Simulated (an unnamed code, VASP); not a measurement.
**HgSe: VASP beside the unnamed code**

Aim: how closely do two programs agree when they are given the same cell, functional and k mesh?

Main program and level: unnamed code; plane waves, with VASP 6.6.1 beside it; relaxation of cell and atoms at LDA.

### 1. The starting structure

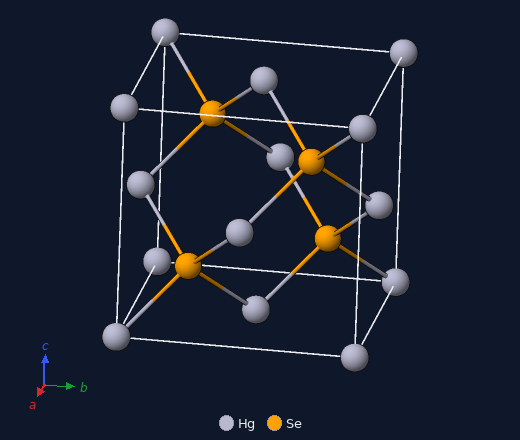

The starting structure, seen slightly off an axis (mercury light grey, selenium orange). This picture shows the conventional cell, with its axes. Bonds to atoms that aren't drawn are left out. Some periodic images of atoms are drawn too.

As a file:

```xyz
2
Lattice="0.0000 3.0360 3.0360 3.0360 0.0000 3.0360 3.0360 3.0360 0.0000" Properties=species:S:1:pos:R:3 pbc="T T T"
Hg    0.0000    0.0000    0.0000
Se    1.5180    1.5180    1.5180
```

### 2. VASP: relaxation of cell and atoms, LDA

The relaxed volume is the usual yardstick between codes: its relative difference is about their pressure difference at one cell divided by the bulk modulus.

Lines of VASP's logs that name or quote its potential files are left out.

Contents of INCAR:

```
SYSTEM = HgSe
PREC = Accurate
ENCUT = 520
EDIFF = 1E-06
NELM = 100
ISMEAR = -1
SIGMA = 0.05
LREAL = .FALSE.
ALGO = Normal
GGA = CA
NBANDS = 15
LORBIT = 11
LWAVE = .FALSE.
LCHARG = .FALSE.
KPAR = 2
IBRION = 2
NSW = 60
ISIF = 3
EDIFFG = -0.01
```

Contents of POSCAR:

```
HgSe
1.0
    0.0000000000      3.0360000000      3.0360000000
    3.0360000000      0.0000000000      3.0360000000
    3.0360000000      3.0360000000      0.0000000000
Hg Se
1 1
Direct
    0.0000000000      0.0000000000      0.0000000000
    0.2500000000      0.2500000000      0.2500000000
```

Contents of KPOINTS:

```
Automatic mesh
0
Gamma
6 6 6
0 0 0
```

Potentials, in the order of the species: Hg and Se (PBE family, release 64).

Run with:

```
mpirun -np 2 vasp_std
```

Numbers of over 12 decimals in the logs are rounded to 6 here.

The program printed:

```text
[banner, memory and clock lines left out]
running    2 mpi-ranks, on    1 nodes
 distrk:  each k-point on    1 cores,    2 groups
 distr:  one band on    1 cores,    1 groups

 POSCAR found type information on POSCAR HgSe
 POSCAR found :  2 types and       2 ions
|                                                                             |
|               ----> ADVICE to this user running VASP <----                  |
|                                                                             |
|     You enforced a specific xc type in the INCAR file but a different       |
|     [... a line on the potential file left out ...]
|     I HOPE YOU KNOW WHAT YOU ARE DOING!                                     |
|                                                                             |

 LDA part: xc-table for (Slater(with rela. corr.)+CA(PZ))
 , standard interpolation
 POSCAR, INCAR and KPOINTS ok, starting setup
 FFT: planning ... GRIDC
 FFT: planning ... GRID_SOFT
 FFT: planning ... GRID
 WAVECAR not read
 entering main loop
       N       E                     dE             d eps       ncg     rms          rms(c)
DAV:   1     0.112585082706E+03    0.11259E+03   -0.85915E+03   480   0.108E+03
DAV:   2    -0.154343680454E+01   -0.11413E+03   -0.10691E+03   529   0.253E+02
DAV:   3    -0.589385802377E+01   -0.43504E+01   -0.43340E+01   585   0.510E+01
DAV:   4    -0.591287528761E+01   -0.19017E-01   -0.19016E-01   550   0.341E+00
DAV:   5    -0.591297224151E+01   -0.96954E-04   -0.96954E-04   627   0.224E-01    0.758E+00
DAV:   6    -0.553425397590E+01    0.37872E+00   -0.72751E-01   619   0.131E+01    0.589E+00
DAV:   7    -0.552161847187E+01    0.12636E-01   -0.14702E-01   508   0.290E+00    0.287E+00
DAV:   8    -0.551790118780E+01    0.37173E-02   -0.18023E-02   557   0.175E+00    0.203E-01
DAV:   9    -0.551740760807E+01    0.49358E-03   -0.18603E-03   571   0.664E-01    0.588E-02
DAV:  10    -0.551740328841E+01    0.43197E-05   -0.15822E-04   550   0.103E-01    0.329E-02
DAV:  11    -0.551740189932E+01    0.13891E-05   -0.15085E-05   585   0.483E-02    0.115E-02
DAV:  12    -0.551740201572E+01   -0.11641E-06   -0.19891E-06   464   0.110E-02
   1 F= -.55174020E+01 E0= -.55169115E+01  d E =-.551740E+01
 curvature:   0.00 expect dE= 0.000E+00 dE for cont linesearch  0.000E+00
 trial: gam= 0.00000 g(F)=  0.116E-46 g(S)=  0.153E-02 ort = 0.000E+00 (trialstep = 0.100E+01)
 search vector abs. value=  0.153E-02
 bond charge predicted
       N       E                     dE             d eps       ncg     rms          rms(c)
DAV:   1    -0.553581783535E+01   -0.18416E-01   -0.33988E-01   515   0.683E+00    0.974E-01
DAV:   2    -0.551972617097E+01    0.16092E-01   -0.35097E-02   508   0.272E+00    0.361E-01
DAV:   3    -0.551806848488E+01    0.16577E-02   -0.42712E-03   550   0.658E-01    0.339E-01
DAV:   4    -0.551788455790E+01    0.18393E-03   -0.37867E-04   529   0.173E-01    0.354E-02
DAV:   5    -0.551786938904E+01    0.15169E-04   -0.11352E-04   585   0.161E-01    0.195E-02
DAV:   6    -0.551786654009E+01    0.28490E-05   -0.20526E-05   529   0.636E-02    0.483E-03
DAV:   7    -0.551786671157E+01   -0.17148E-06   -0.31317E-07   282   0.537E-03
   2 F= -.55178667E+01 E0= -.55173714E+01  d E =-.464696E-03
 trial-energy change:   -0.000465  1 .order   -0.000407   -0.001532    0.000717
 step:   0.7125(harm=  0.6811)  dis= 0.00000  next Energy=    -5.517968 (dE=-0.566E-03)
 bond charge predicted
       N       E                     dE             d eps       ncg     rms          rms(c)
DAV:   1    -0.551945508558E+01   -0.15885E-02   -0.27922E-02   508   0.195E+00    0.270E-01
DAV:   2    -0.551811203139E+01    0.13431E-02   -0.29502E-03   508   0.798E-01    0.987E-02
DAV:   3    -0.551797801277E+01    0.13402E-03   -0.36398E-04   557   0.189E-01    0.928E-02
DAV:   4    -0.551796425782E+01    0.13755E-04   -0.32268E-05   522   0.536E-02    0.822E-03
DAV:   5    -0.551796299524E+01    0.12626E-05   -0.94642E-06   501   0.466E-02    0.757E-03
DAV:   6    -0.551796280134E+01    0.19391E-06   -0.16256E-06   261   0.177E-02
   3 F= -.55179628E+01 E0= -.55174689E+01  d E =-.560786E-03
 curvature:  -0.34 expect dE=-0.633E-07 dE for cont linesearch -0.633E-07
 trial: gam= 0.00000 g(F)=  0.163E-48 g(S)=  0.188E-06 ort =-0.169E-04 (trialstep = 0.942E+00)
 search vector abs. value=  0.188E-06
 reached required accuracy - stopping structural energy minimisation
```

OUTCAR, selected parts (step 2):

```text
ion  position               nearest neighbor table
   1  0.000  0.000  0.000-   2 2.63   2 2.63   2 2.63   2 2.63
   2  0.250  0.250  0.250-   1 2.63   1 2.63   1 2.63   1 2.63

  LATTYP: Found a face centered cubic cell.
 ALAT       =     6.0720000000

 Subroutine GETGRP returns: Found 24 space group operations
 (whereof 24 operations were pure point group operations)

The static configuration has the point symmetry T_d .

 Found     16 irreducible k-points:

   k-points           NKPTS =     16   k-points in BZ     NKDIM =     16   number of bands    NBANDS=     15

   dimension x,y,z NGX =    32 NGY =   32 NGZ =   32
   dimension x,y,z NGXF=    64 NGYF=   64 NGZF=   64

   ENCUT  =  520.0 eV  38.22 Ry    6.18 a.u.   7.98  7.98  7.98*2*pi/ulx,y,z

   NELECT =      18.0000    total number of electrons

 k-points in reciprocal lattice and weights: Automatic mesh
   0.00000000  0.00000000  0.00000000       0.005
   0.16666667  0.00000000  0.00000000       0.037
   0.33333333  0.00000000  0.00000000       0.037
   0.50000000  0.00000000  0.00000000       0.019
   0.16666667  0.16666667  0.00000000       0.028
   0.33333333  0.16666667  0.00000000       0.111
   0.50000000  0.16666667  0.00000000       0.111
  -0.33333333  0.16666667  0.00000000       0.111
  -0.16666667  0.16666667  0.00000000       0.056
[...]
-0.33333333  0.33333333  0.16666667       0.111
  -0.33333333  0.50000000  0.16666667       0.056

 average (electrostatic) potential at core
       1 -41.4038       2 -56.4525

 E-fermi :   1.4776

 k-point     1 :       0.0000    0.0000    0.0000
  band No.  band energies     occupation
    ...
      6      -4.9927      2.00000
      7       0.3077      2.00000
      8       1.4403      1.35616
      9       1.4403      1.35616
     10       1.4403      1.35616
     11       6.8099      0.00000
     12       6.8099      0.00000
     13       6.8099      0.00000
     14       9.6444      0.00000
     15      12.7304      0.00000

 k-point     2 :       0.1667    0.0000    0.0000
  band No.  band energies     occupation
    ...
      5      -4.9957      2.00000
      6      -4.9957      2.00000
      7      -0.9561      2.00000
      8       1.1690      1.99583
      9       1.1690      1.99583
     10       2.1566      0.00000
     11       6.3836      0.00000
     12       7.1653      0.00000
     13       7.1653      0.00000
     14      10.9307      0.00000
    ...

 k-point     3 :       0.3333    0.0000    0.0000
  band No.  band energies     occupation
    ...
      5      -4.9744      2.00000
      6      -4.9744      2.00000
      7      -2.8157      2.00000
      8       0.6816      2.00000
      9       0.6816      2.00000
     10       2.4254      0.00000
     11       7.2576      0.00000
     12       7.5486      0.00000
     13       7.5486      0.00000
     14      10.4351      0.00000
    ...

  Total       -0.0016099     -0.0016099     -0.0016099      0.0000000      0.0000000     -0.0000000
  in kB       -0.0457414     -0.0457414     -0.0457414      0.0000000      0.0000000     -0.0000000
  external PRESSURE =      -0.0457414 kB  Pullay stress =       0.0000000 kB

  energy-cutoff  :      520.00
  volume of cell :       56.39
      direct lattice vectors                 reciprocal lattice vectors
     0.000000000  3.043591276  3.043591276    -0.164279614  0.164279614  0.164279614
     3.043591276 -0.000000000  3.043591276     0.164279614 -0.164279614  0.164279614
     3.043591276  3.043591276  0.000000000     0.164279614  0.164279614 -0.164279614

 POSITION                                       TOTAL-FORCE (eV/Angst)
 -----------------------------------------------------------------------------------
      0.00000      0.00000      0.00000        -0.000000      0.000000     -0.000000
      1.52180      1.52180      1.52180         0.000000     -0.000000      0.000000
 -----------------------------------------------------------------------------------
    total drift:                               -0.000000     -0.000000     -0.000000

  FREE ENERGIE OF THE ION-ELECTRON SYSTEM (eV)
  ---------------------------------------------------
  free  energy   TOTEN  =        -5.5179628013 eV

  energy  without entropy=       -5.5169749572  energy(sigma->0) =       -5.51746888

 reached required accuracy - stopping structural energy minimisation

 total charge
# of ion       s       p       d       tot
------------------------------------------
    1        0.717   0.417   9.388  10.522
    2        1.469   2.287   0.037   3.793
--------------------------------------------------
tot          2.186   2.704   9.424  14.314

[... 3 further parts left out ...]
```

CONTCAR:

```
HgSe
   1.00000000000000
     0.0000000000000000    3.0435912761195030    3.0435912761195030
     3.0435912761195030   -0.0000000000000000    3.0435912761195030
     3.0435912761195030    3.0435912761195030    0.0000000000000000
  Hg              Se
     1     1
Direct
     0.0000000000000000    0.0000000000000000    0.0000000000000000
     0.2500000000000000    0.2500000000000000    0.2500000000000000
```

### 3. The unnamed code: relaxation of cell and atoms, LDA

The unnamed code runs on its default PAW (the set named soft_2) files.

The same cell, functional (in two slightly different forms), mesh and smearing now go to the unnamed code, which takes its cutoff from its data sets.

Contents of input.yaml:

```yaml
crystal:
  lattice:
    - [0.0, 3.036, 3.036]
    - [3.036, 0.0, 3.036]
    - [3.036, 3.036, 0.0]
  atoms:
    - { symbol: Hg, position: [0.0, 0.0, 0.0] }
    - { symbol: Se, position: [0.25, 0.25, 0.25] }
hamiltonian:
  xc: lda
  pseudopotentials: { kind: paw }
kpoints:
  mp_grid: { grid: [6, 6, 6] }
scf:
  occupations: { method: fermi_dirac, width: 0.05 }
relax:
  f_tol: 0.01
  max_steps: 60
  cell: { stress_tol: 0.05 }
output:
  forces: true
  stress: true
  write_density: true
  write_potential: true
  elf: true
  volumetric_format: npy
```

Run with:

```
dft run input.yaml --threads 4 --pin off --max-ram 9216MiB --backend cpu --events-out ev --progress --plain --runs-dir out
```

The program printed:

```text
Engine: dft, aarch64-unknown-linux-gnu
Pseudopotentials: kind: paw
Pseudopotential: Hg, paw, valence charge 20, recommended cutoff 420 eV (normal), Hg.paw
Pseudopotential: Se, paw, valence charge 16, recommended cutoff 420 eV (normal), Se.paw
Functional definition: SPW92
  exchange = slater_x
  correlation = pw_c
Crystal: 2 atoms, lattice volume = 55.967 Å³
Basis set: ecut = 420 eV, 1067 PW (Γ)
Bands: 22, of which v1, the nominal top of the filled ones, is band 18 counted from 1 (17 counted from 0)
Symmetry: 24 space group operations
Space group: F-43m (ITA 216), of the structure as read, at distance tolerance 3.8e-5 Å
k-points: 16 of 216 (time reversal used)
Non-local potential: Hg, projectors of the file, l = 0: 3, l = 1: 2, l = 2: 2, l = 3: 1
Non-local potential: Se, projectors of the file, l = 0: 2, l = 1: 2, l = 2: 3, l = 3: 1
PAW form: soft (Blöchl's): semilocal exchange-correlation on the pseudo side does not see the compensation charge
PAW frozen core: Hg, regenerated for the run's functional, and the local potential with it (the file was generated under x = pbe(κ = 0.804, μ = 0.219515), c = pbe(β = 0.066725))
PAW frozen core: Se, regenerated for the run's functional, and the local potential with it (the file was generated under x = pbe(κ = 0.804, μ = 0.219515), c = pbe(β = 0.066725))
PAW one-centre angular grid: Hg, 590 points (default); XC on 64 Gauss nodes
PAW one-centre angular grid: Se, 590 points (default); XC on 64 Gauss nodes
Initial density: superposition of atomic densities (neutral atoms: chi_scale 0, normalization atom), corrected by the library's trained network
Initial wavefunctions: pseudopotential atomic-orbital guess
Functional: x = slater, c = lda
SCF iter   1: F=—  HF=-18906.052851 eV  |F-HF|=—  |Δ(HF+E_count)|=         —  Δρ=4.84e-3  dr2=1.09e-2  ethr=1.77e-3  ⟨swp⟩=6.1  Hψ=1507  notcnv=0
preconditioner: auto → none  [insulator: Δε(μ)=0.679 eV  Ē_g=11.187 eV  σ=0.050 eV  W_gap=0.68  n_scr=14 (ndim 8)  ℏωp=21.1 eV  f_vac=0.192  D(μ)=0.13/eV (n_scr^D=0)  ε∞_Penn≈4.5]
SCF iter   2: F=—  HF=-18906.050612 eV  |F-HF|=—  |Δ(HF+E_count)|=   2.24e-3  Δρ=2.24e-3  dr2=1.08e-3  ethr=3.02e-5  ⟨swp⟩=2.1  Hψ=684  notcnv=0
SCF iter   3: F=—  HF=-18906.050481 eV  |F-HF|=—  |Δ(HF+E_count)|=   1.30e-4  Δρ=7.95e-4  dr2=1.58e-4  ethr=2.99e-6  ⟨swp⟩=1.6  Hψ=469  notcnv=0
SCF iter   4: F=—  HF=-18906.050463 eV  |F-HF|=—  |Δ(HF+E_count)|=   1.85e-5  Δρ=5.00e-5  dr2=1.55e-6  ethr=4.39e-7  ⟨swp⟩=1.4  Hψ=411  notcnv=0
SCF iter   5: F=—  HF=-18906.050465 eV  |F-HF|=—  |Δ(HF+E_count)|=   2.53e-6  Δρ=2.12e-5  dr2=3.04e-7  ethr=4.30e-9  ⟨swp⟩=2.1  Hψ=578  notcnv=0
SCF iter   6: F=-18906.050465 eV  HF=-18906.050465 eV  |F-HF|=2.83e-9  |Δ(HF+E_count)|=   7.35e-8  Δρ=6.24e-6  dr2=1.22e-8  ethr=2.78e-10  ⟨swp⟩=7.8  Hψ=2052  notcnv=0
SCF 1 converged in 6 iterations: F = -18906.050465 eV  dr2 = 1.22e-8
  greatest PAW one-centre occupation: 1.000 electrons in one spin orbital (limit 2), on the Hg atom at site 0 (counted from 0), in its partial waves of l = 0
relax step   1: F+E_penalty+E_count = -18906.05046518 eV  Δ(F+E_penalty+E_count) = +0.000e0 eV  max|allowed force component| = 9.252e-17 eV/Å  Δτ_max = 0.0000 Å  P = -0.196 GPa  Ω = 55.967 Å³  (6 SCF iters, dr2 threshold 1.00e-7 eV, accepted)
[...]
relax step   2: F+E_penalty+E_count = -18906.05061600 eV  Δ(F+E_penalty+E_count) = -1.508e-4 eV  max|allowed force component| = 2.082e-17 eV/Å  Δτ_max = 0.0000 Å  P = +0.074 GPa  Ω = 55.705 Å³  energy of the carried Pulay correction = +4.966e-5 eV  (4 SCF iters, dr2 threshold 9.59e-8 eV, accepted)
[...]
relax step   3: F+E_penalty+E_count = -18906.05061869 eV  Δ(F+E_penalty+E_count) = -2.692e-6 eV  max|allowed force component| = 2.082e-17 eV/Å  Δτ_max = 0.0000 Å  P = -0.001 GPa  Ω = 55.777 Å³  energy of the carried Pulay correction = +3.613e-5 eV  (4 SCF iters, dr2 threshold 1.35e-8 eV, accepted)
[...]
relax step   4: F+E_penalty+E_count = -18906.05056396 eV  Δ(F+E_penalty+E_count) = +5.473e-5 eV  max|allowed force component| = 1.850e-17 eV/Å  Δτ_max = 0.0000 Å  P = -0.000 GPa  Ω = 55.777 Å³  stress off target by 7.83e-6 GPa  SCF on the basis re-selected at this cell (its energy is not comparable with the rows above)  (4 SCF iters)
basis re-selected at this cell: Δ(F+E_penalty+E_count) = +5.473e-5 eV, ΔP = +0.001 GPa vs the last step (what re-selecting the basis moved, of the pressure what is left beyond the Pulay correction that the steps carried, after the strain that the cell walked since its last selection, with what the two solves' SCF thresholds leave and, on support functions, any second-order correction that the steps lacked; it is no m [...]
SCF converged after 4 iterations
Free energy (F): -18906.050564 eV
Harris-Foulkes:  -18906.050564 eV  (|F-HF|=1.09e-11)
Internal energy: -18906.049582 eV  (E = F + TS)
E sigma→0 (E₀):  -18906.050073 eV
Entropy (-TS):   -0.000982 eV (-0.491 meV/atom)
Fermi energy:    8.714623 eV
--- Per-component energies (eV) ---
  E_band       = -881.634467
  E_kinetic    = 722.881003
  E_local      = -5776.654522  (includes V_loc(G=0)·N_el)
  E_nonlocal   = -508.018586
  E_hartree    = 2636.842537
  E_xc         = -322.140586
  E_vxc        = -359.983467  (∫ρ·V_xc dr)
  E_paw        = -11482.109438  (= ΣΔE_a)
  E_vpaw       = -233.544373  (= ΣTr[D̂ρ^β])
  E_aug_tail   = 0.000258  (compensation charges beyond the density's cutoff)
  E_ewald      = -4179.643703
  E_core_change = 2.793455  (= ΣΔE_core)
  E_smearing   = -0.000982  (= −TS)
  E_closure    = 0.000000  (closes the sum)
  Σ components = -18906.050564   (vs F -18906.050564, Δ=0.00e0)
--- Forces (eV/Å), atoms counted from 1 ---
  atom   1  Hg     0.00000000     0.00000000    -0.00000000
  atom   2  Se     0.00000000    -0.00000000     0.00000000
  max |Σ_I F_I| component: 3.24e-17 eV/Å
--- Stress (GPa, compression-positive) ---
       -0.000008      -0.000000      -0.000000
       -0.000000      -0.000008       0.000000
       -0.000000       0.000000      -0.000008
  P = ⅓ Tr σ = -0.0000 GPa (-0.000 kbar)
--- Band table (eV; the first three rows and the last of 16) ---
  k-point 0: bands = [... 14 lower, 2.2121, 7.5265, 8.6775, 8.6775, 8.6775, 14.0589, 14.0589, 14.0589]
  k-point 1: bands = [... 14 lower, 2.2090, 6.2650, 8.4029, 8.4029, 9.3847, 13.6171, 14.4168, 14.4168]
  k-point 2: bands = [... 14 lower, 2.2308, 4.3900, 7.9086, 7.9086, 9.6526, 14.4893, 14.8068, 14.8068]
  k-point 15: bands = [... 14 lower, 2.7747, 3.3213, 5.9550, 6.2184, 11.9925, 12.7140, 15.7745, 16.1931]
--- Relaxed structure (3 steps of the walk, 3 accepted, 1 SCFs on fresh bases) ---
  F+E_penalty+E_count = -18906.05056396 eV   max|allowed force component| = 1.850e-17 eV/Å   (the final SCF, on the basis selected at the relaxed cell)
  cell:  # Å, volume = 55.7766 Å³
    - [0, 3.032545, 3.032545]
    - [3.032545, 0, 3.032545]
    - [3.032545, 3.032545, 0]
  atoms:
    - { symbol: Hg, position: [0, 0, 0] }
    - { symbol: Se, position: [0.25, 0.25, 0.25] }
```

Elapsed: 3.6 s, on 4 threads of Arm Neoverse N1, shared host; peak memory 0.35 GiB; 11 s of CPU time.

### 4. Comparison

Known differences besides the PAW data sets themselves: the two LDA forms differ slightly; both relaxations stop at a tolerance, which leaves soft axes loose, and VASP keeps its plane-wave basis; the data sets hold 36 valence electrons in the unnamed code (default PAW (the set named soft_2) files) and 18 in VASP; the cutoff is 420 eV in the unnamed code and 520 eV in VASP; the unnamed code makes its cores anew for this functional, VASP keeps those of its PBE data sets; the unnamed code adds a Pulay correction to the stress that steers its cell, VASP none. Total energies have different zeros and are not compared.

Both answers:

```
                                         quantity  unnamed  VASP  difference
                                      volume (Å³)   55.78  56.39     -1.08 %
edge a after relaxation, in the typed setting (Å)   4.289  4.304     -0.36 %
```

The walks stopped with 0.00 GPa left in the unnamed code and 0.00 GPa in VASP; each walk ends within a tolerance, so the volume difference is uncertain by about these residues over the bulk modulus, most in soft cells.

### 5. What came out

```
difference in volume (relaxation of cell and atoms, LDA) : -1.1 %
```

What this shows: The difference in volume is -1.1 % (relaxation of cell and atoms, LDA), within the 1.2 % picked in this series as the mark of a large difference, as far as the stopping tolerances let one tell. How closely two codes agree says nothing of how well the functional describes the real material.

[Lines on the potential files, build, host, timing and source positions are cut from VASP's logs without a mark.]

[Logs are printed without paths, hosts, clocks, repeated set-up lines and the standing remarks that a program may print on its own settings, such as how far it seeks lower states.]

[Hosts, paths, dates, database ids (printed as entryN), source tags and the programs' standing remarks are cut or masked in the printed files.]
